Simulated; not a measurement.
## GaP (F-43m): optical mode 1 T2, doublet against strain, fitted and tested on a withheld row

System: GaP (F-43m), 1 P and 1 Ga in the cell. From the study “GaP (F-43m) under biaxial strain in the (111) plane”.

Method: DFT PBE, scalar-relativistic, plane waves, PAW; PAW set soft_1. Settings shared by all rows: cutoff 420 eV. With the field response the log warns that the k mesh is coarse for the force constants too, so the frequencies are to be taken as unconverged. These are harmonic frequencies at zero temperature: anharmonic shifts, linewidths and thermal expansion are left out. Only the zone centre was solved, so an instability at another wavevector cannot show here.

Without the LO-TO term; optical modes are counted from below at rest and tracked from member to member by their patterns, and modes that stay within 0.3 cm⁻¹ of each other stand once; labels, where given, are those at rest; the edges not held and the atoms are relaxed in each cell.

Results; the value marked ? is withheld:

| strain (%) | optical mode 1 T2, doublet (cm⁻¹) |
| --- | --- |
| -4 | 375.26 |
| -3 | 368.34 |
| -2 | 360.89 |
| -1 | 352.95 |
| 0 | 344.61 |
| 1 | 335.87 |
| 2 | ? |
| 3 | 317.54 |
| 4 | 308.04 |

Q: Fit the rows given and predict the optical mode 1 T2, doublet at strain = 2 %.

**Law.** A mode that keeps its pattern shifts smoothly with strain, linearly at first; a cubic holds the slope and its change. In symbols, ω = c0 + c1 x + c2 x² + c3 x³, x in %, with optical mode 1 T2, doublet in cm⁻¹.

**Fit.** Least squares on 8 rows gives c0 = 344.6, c1 = -8.5497, c2 = -0.18441 and c3 = 0.0092025.

| strain (%) | computed | fit | computed − fit |
| --- | --- | --- | --- |
| -4 | 375.26 | 375.259 | 0.001 |
| -3 | 368.34 | 368.341 | -0.001 |
| -2 | 360.89 | 360.888 | 0.002 |
| -1 | 352.95 | 352.956 | -0.006 |
| 0 | 344.61 | 344.600 | 0.010 |
| 1 | 335.87 | 335.875 | -0.005 |
| 3 | 317.54 | 317.540 | 0.000 |
| 4 | 308.04 | 308.040 | 0.000 |

At zero strain the mode shifts by -8.55 cm⁻¹, or -2.48 %, for each percent of strain.

**Prediction.** At strain = 2 % the law predicts 326.837 cm⁻¹. The computed value is 326.83 cm⁻¹, within one unit of its last digit of the prediction. The row lies between fitted rows, so this is an interpolation. The miss is of the size of the rounding of the printed values.

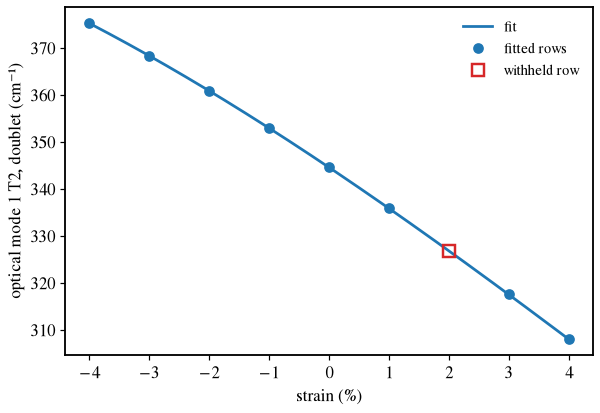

The rows, the fitted law and the withheld row.

Measured cost of this study's runs, whether or not they are used above (PBE, GaP, 2 atoms, cutoff 420 eV), all on 4 threads of Arm Neoverse V1, shared host:

| run | k-mesh | runs | wall time |
| --- | --- | --- | --- |
| cell relaxation | 8×8×8 | 1 | 2.6 s |
| cell relaxation | 12×12×12 | 9 | 2.9 to 17 s each |
| DFPT phonons | 12×12×12 | 9 | 34 to 54 s each |

[Hosts, paths, dates, database ids (printed as entryN), source tags and the programs' standing remarks are cut or masked in the printed files.]
